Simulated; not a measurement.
# How the atoms sit in NaTl

NaTl (space group Fd3̄m, No. 227), a = 7.485 Å. The picture shows the structure after relaxing cell and atoms with r²SCAN.

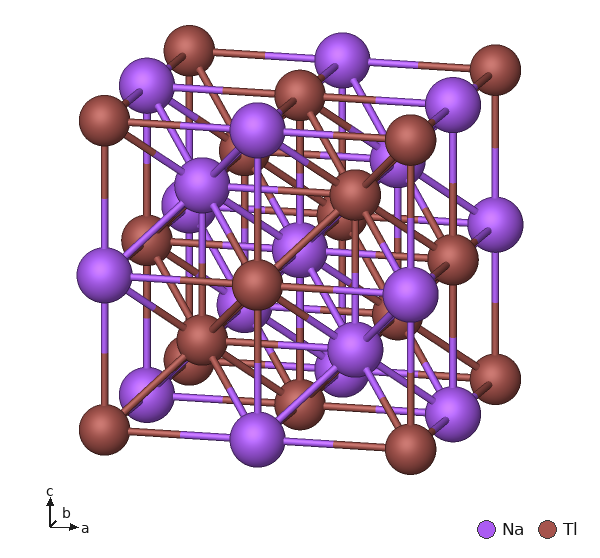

The picture shows more atoms than one cell owns: a corner is shared by eight cells, an edge by four and a face by two. That gives:

| element | place | drawn | share of each | atoms |
| --- | --- | --- | --- | --- |
| Na | on an edge | 12 | 1/4 | 3 |
| Na | inside | 5 | 1 | 5 |
| Tl | at a corner | 8 | 1/8 | 1 |
| Tl | on a face | 6 | 1/2 | 3 |
| Tl | inside | 4 | 1 | 4 |

So the cell holds 8 Na and 8 Tl, which is eight formula units of NaTl.

Its volume is 419.40 Å³ and the atoms in it weigh 1818.96 u, so the density is 1818.96 × 1.6605 / 419.40 = 7.20 g/cm³.

Whether NaTl takes this structure at room conditions isn't tested here.

The run (cell relaxation, r2SCAN, NaTl, 4 atoms, k-mesh 9×9×9, cutoff 500 eV) took 27 s on 1 thread of Arm Neoverse V2, shared host.
